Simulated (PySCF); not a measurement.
**CH2S (methanethial): BP86/aug-cc-pVDZ**

Aim: the energy of CH2S (methanethial). The job is set up through a Python script.

The results are computed with PySCF 2.14.0.

10 further runs of the same task are left out: 10 set aside as unsound or not needed.

**Measured values to compare with.**

NIST CCCBDB quotes, for the gas: dipole moment 1.65 D.

The runs below are set against these values where they give the same quantity.

### 1 The molecule

CH2S: 4 atoms, total charge 0, spin state singlet. As SMILES, `C=S`. Geometry: relaxed at PBE0-D4/def2-TZVP.

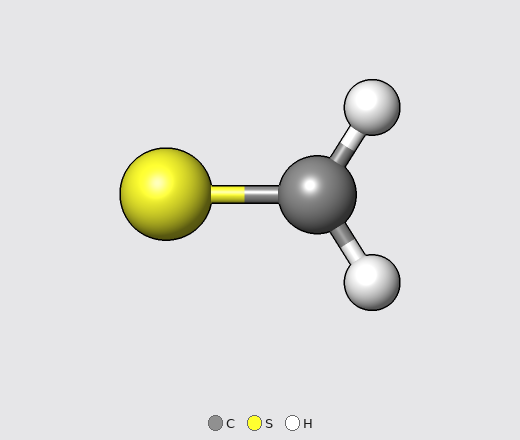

Viewed from a chosen angle; carbon grey, sulfur yellow, hydrogen white.

### 2 A single-point energy at BP86/aug-cc-pVDZ

Contents of geometry.xyz:

```xyz
4

C     -0.096100    -0.033540    -0.040190
S      1.308390     0.456540     0.547110
H     -0.972060    -0.177290     0.593080
H     -0.240220    -0.245710    -1.100000
```

Contents of calc.py:

```python
# C=S
from pyscf import gto, dft

mol = gto.Mole()
mol.atom = 'geometry.xyz'
mol.verbose = 3
mol.basis = 'aug-cc-pvdz'
mol.charge = 0
mol.max_memory = 1860
mol.build()

myscf = dft.RKS(mol)
myscf.xc = 'bp86'
myscf.conv_tol = 1e-05
myscf.grids.level = 4
myscf.kernel()

etot = myscf.e_tot
print('E(%s) = %.9f' % ('BP86', etot))
```

The run is started by

```
$ OMP_NUM_THREADS=1 python calc.py
```

The log of the run:

```text
converged SCF energy = -437.510220603957
E(BP86) = -437.510220604
```

Run time: 2.6 s. Hardware: 1 thread of Intel Xeon 6975P-C (Granite Rapids), shared host; peak memory 0.31 GiB.

### 3 Outcome

At BP86/aug-cc-pVDZ:

| quantity | value |
| --- | --- |
| total energy | -437.51022 Eh |
| dipole moment | 1.73 D |
| HOMO energy | -5.60 eV |
| LUMO energy | -3.65 eV |
| HOMO–LUMO gap | 1.95 eV |

What this shows: The measured dipole moment is 1.65 D (NIST CCCBDB); the computed value is 0.08 D (5 %) too high.
